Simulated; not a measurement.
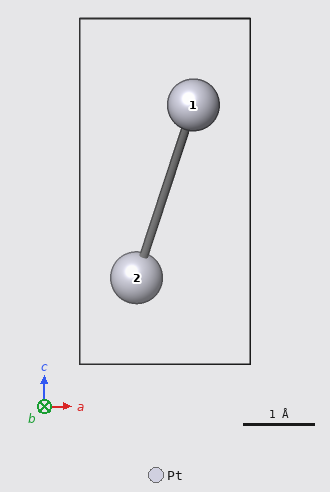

*The structure (ball-and-stick view of the cell of the calculation, along the b axis; atoms are numbered from 1 in the order of the input).*

Near neighbours in the crystal (not all of them lie inside the picture): Pt has 12 Pt at 2.80 to 2.94 Å.

**Run report: Pt, single-point calculation**

System: Pt (2 atoms in the cell).
Method: DFT, PBE, plane waves, PAW, Ueff = 6 eV on Pt d, no spin polarisation.

The structure derives from a Materials Project entry. Figures and captions count atoms from 1; the log counts them from 0 in places.

Log
```
Pt: projections on atomic orbitals take those of the free atom [Kr 4d10 4f14] 5s2 5p6 5d9 6s1, of charge +0.00 (hamiltonian.pseudopotentials.projection_atoms); the dataset's partial waves leave at most 9.1e-5 of an orbital's norm unspanned inside its sphere
Engine: dft, aarch64-unknown-linux-gnu
Pseudopotentials: kind: paw
Pseudopotential: Pt, paw, valence charge 18, recommended cutoff 420 eV (normal), Pt.paw
Functional definition: PBE
  parameter kappa = 0.804
  parameter beta = 0.06672455060314922
  exchange = pbe_x(kappa = kappa, mu = beta*pi^2/3)
  correlation = pbe_c(beta = beta)
Crystal: 2 atoms, lattice volume = 33.400 Å³
Basis set: ecut = 420 eV, 665 PW (Γ), exchange–correlation on 40×40×72 points (8 copies of the dense FFT grid, shifted against one another)
Bands: 22, of which v1, the nominal top of the filled ones, is band 18 counted from 1 (17 counted from 0)
Symmetry: 24 space group operations
Space group: P63/mmc (ITA 194), of the structure as read, at distance tolerance 3.2e-5 Å
k-points: 222 of 3240
Non-local potential: Pt, projectors of the file, l = 0: 3, l = 1: 2, l = 2: 2, l = 3: 1
PAW form: soft (Blöchl's): semilocal exchange-correlation on the pseudo side does not see the compensation charge
PAW one-centre angular grid: Pt, 590 points (default); XC on 64 Gauss nodes
Initial density: superposition of atomic densities (chi_scale 0.1, normalization cell)
Initial wavefunctions: pseudopotential atomic-orbital guess
Functional: x = pbe(κ = 0.804, μ = 0.2195149727645171), c = pbe(β = 0.06672455060314922)
iter 1 solved again at ethr=2.05e-3 eV; its pass at ethr=3.10e-3 eV (dr2=7.38e-1 eV) is discarded
SCF iter   1: F=—  HF=-25040.848296 eV  |F-HF|=—  |Δ(HF+E_count)|=         —  Δρ=4.91e-2  dr2=7.39e-1  ethr=2.05e-3  ⟨swp⟩=1.0  Hψ=24748  notcnv=0
preconditioner: auto → Kerker (q_TF=auto, 2.763 Å⁻¹)  [metal: Δε(μ)=0.010 eV  Ē_g=9.916 eV  σ=0.100 eV  W_gap=0.06  n_scr=10 (ndim 8)  ℏωp=28.7 eV  f_vac=0.000  D(μ)=3.03/eV (n_scr^D=36)]
SCF iter   2: F=—  HF=-25040.733363 eV  |F-HF|=—  |Δ(HF+E_count)|=   1.15e-1  Δρ=2.45e-2  dr2=1.61e-1  ethr=2.05e-3  ⟨swp⟩=3.0  Hψ=7797  notcnv=0
SCF iter   3: F=—  HF=-25040.720389 eV  |F-HF|=—  |Δ(HF+E_count)|=   1.30e-2  Δρ=4.66e-3  dr2=3.06e-3  ethr=4.46e-4  ⟨swp⟩=2.2  Hψ=8803  notcnv=0  defer=2
SCF iter   4: F=—  HF=-25040.721580 eV  |F-HF|=—  |Δ(HF+E_count)|=   1.19e-3  Δρ=6.42e-4  dr2=1.01e-4  ethr=8.51e-6  ⟨swp⟩=2.4  Hψ=8598  notcnv=0  defer=2
SCF iter   5: F=—  HF=-25040.721621 eV  |F-HF|=—  |Δ(HF+E_count)|=   4.13e-5  Δρ=1.83e-4  dr2=6.44e-6  ethr=2.80e-7  ⟨swp⟩=2.1  Hψ=8932  notcnv=0  defer=2
SCF iter   6: F=—  HF=-25040.721624 eV  |F-HF|=—  |Δ(HF+E_count)|=   2.86e-6  Δρ=3.56e-5  dr2=3.23e-7  ethr=1.79e-8  ⟨swp⟩=2.5  Hψ=8477  notcnv=0  defer=2
SCF iter   7: F=-25040.721624 eV  HF=-25040.721624 eV  |F-HF|=3.31e-9  |Δ(HF+E_count)|=   2.57e-8  Δρ=8.81e-6  dr2=1.94e-8  ethr=2.78e-10  ⟨swp⟩=4.0  Hψ=16177  notcnv=0
SCF 1 converged in 7 iterations: F = -25040.721624 eV  dr2 = 1.94e-8
  greatest PAW one-centre occupation: 1.000 electrons in one spin orbital (limit 2), on the Pt atom at site 1 (counted from 0), in its partial waves of l = 0
SCF converged after 7 iterations
Free energy (F): -25040.721624 eV
Harris-Foulkes:  -25040.721624 eV  (|F-HF|=3.31e-9)
Internal energy: -25040.707216 eV  (E = F + TS)
E sigma→0 (E₀):  -25040.714420 eV
Entropy (-TS):   -0.014408 eV (-7.204 meV/atom)
Fermi energy:    18.538196 eV
--- Per-component energies (eV) ---
  E_band       = -375.785772
  E_kinetic    = 1278.690419
  E_local      = -3226.579574  (includes V_loc(G=0)·N_el)
  E_nonlocal   = 404.065633
  E_hartree    = 1197.825540
  E_xc         = -522.046746
  E_vxc        = -603.539417  (∫ρ·V_xc dr)
  E_hubbard    = 4.570737  (on-site DFT+U / exact-exchange correction)
  E_vhub       = -45.763007  (the Hubbard potential's part of the band-sum identity)
  E_paw        = -18909.563038  (= ΣΔE_a)
  E_vpaw       = -578.314424  (= ΣTr[D̂ρ^β])
  E_aug_tail   = 0.000394  (compensation charges beyond the density's cutoff)
  E_ewald      = -5267.670583
  E_smearing   = -0.014408  (= −TS)
  E_closure    = 0.000000  (closes the sum)
  Σ components = -25040.721624   (vs F -25040.721624, Δ=0.00e0)
--- Forces (eV/Å), atoms counted from 1 ---
  atom   1  Pt    -0.00000000     0.00000000    -0.00000000
  atom   2  Pt     0.00000000    -0.00000000     0.00000000
  max |Σ_I F_I| component: 4.63e-18 eV/Å
--- Stress (GPa, compression-positive) ---
       -8.411990      -0.000000      -0.000000
       -0.000000      -8.411990      -0.000000
       -0.000000      -0.000000      -7.039239
  P = ⅓ Tr σ = -7.9544 GPa (-79.544 kbar)
--- Band table (eV; the first three rows and the last of 222) ---
  k-point 0: bands = ["-77.0167", "-77.0091", "-31.2837", "-31.2136", "-31.2136", "-31.1825", "-31.1825", "-31.0195", "11.2918", "12.2138", "14.7228", "15.3415", "15.3415", "15.6709", "15.6709", "16.4545", "16.4545", "17.8705", "17.8705", "19.8505", "24.3698", "35.5763"]
  k-point 1: bands = ["-77.0158", "-77.0088", "-31.2776", "-31.2129", "-31.2129", "-31.1833", "-31.1833", "-31.0263", "11.3677", "12.2341", "14.7083", "15.3229", "15.3229", "15.6455", "15.6455", "16.5181", "16.5181", "17.8573", "17.8573", "19.2716", "25.0684", "35.1604"]
  k-point 2: bands = ["-77.0136", "-77.0082", "-31.2598", "-31.2107", "-31.2107", "-31.1855", "-31.1855", "-31.0458", "11.5825", "12.2931", "14.6805", "15.2859", "15.2859", "15.5771", "15.5771", "16.6855", "16.6855", "17.8120", "17.8120", "18.1486", "26.5465", "34.6786"]
  k-point 221: bands = ["-76.9865", "-76.9865", "-31.4546", "-31.4546", "-31.4418", "-31.4418", "-31.0912", "-31.0912", "13.5719", "13.5719", "14.0401", "14.0401", "15.1559", "15.1559", "16.1080", "16.1080", "18.2215", "18.2215", "26.6346", "26.6346", "26.9147", "26.9147"]
Occupation matrices written to [file]
```

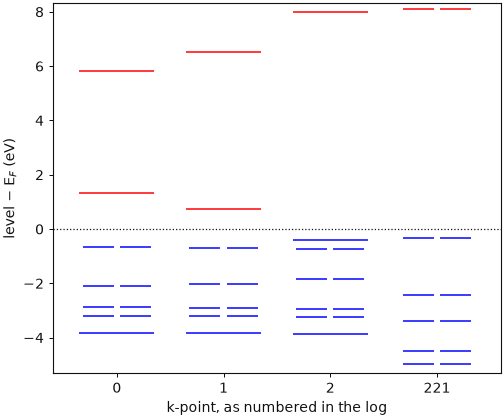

*Kohn–Sham levels near the Fermi level (dotted) at the few k-points that the log prints; levels within 0.02 eV of each other stand side by side.*

The system is metallic on the full mesh.

This output came from the following input.

Input file
```yaml
crystal:
  lattice:
    - [2.8011951003, 0.0, 0.0]
    - [-1.4005975502, 2.4259061178, 0.0]
    - [0.0, 0.0, 4.9150861171]
  atoms:
    - { symbol: Pt, position: [0.6666666667, 0.3333333333, 0.75] }
    - { symbol: Pt, position: [0.3333333333, 0.6666666667, 0.25] }
basis:
  ecutwfc: 420
kpoints:
  mp_grid: { grid: [18, 18, 10] }
hamiltonian:
  xc: pbe
  hubbard: { sites: [{ species: Pt, l: d, u_eff: 6.0 }], double_counting: fll }
scf:
  occupations: { method: gaussian, width: 0.1 }
output:
  forces: true
  eigenvalues: true
  stress: true
```

Launch command:
```bash
dft run input.yaml --threads 1 --pin off --max-ram 2560MiB --backend cpu --events-out ev --progress --plain --runs-dir out
```

Key numbers

```csv
quantity,value
outcome,converged
space group (tolerance 0.01 Å),P6₃/mmc (194)
electrons treated,36
free energy,−25040.7216 eV
Fermi energy,18.538 eV
gap on the k-point mesh,none (metallic)
pressure,−7.95 GPa
largest force (length of the vector),under 0.001 eV/Å
hardware,"1 thread of Arm Neoverse V1, 24 GiB of memory available, shared host"
wall time,13 s
peak memory,0.45 GiB
```

Settings chosen away from the usual ones: hamiltonian.hubbard set to {"sites": [{"species": "Pt", "l": "d", "u_eff": 6.0}], "double_counting": "fll"}. Spin–orbit coupling is left out, which matters for Pt. The cell is under a tension of 8.0 GPa at this level, so it is not at its equilibrium volume.
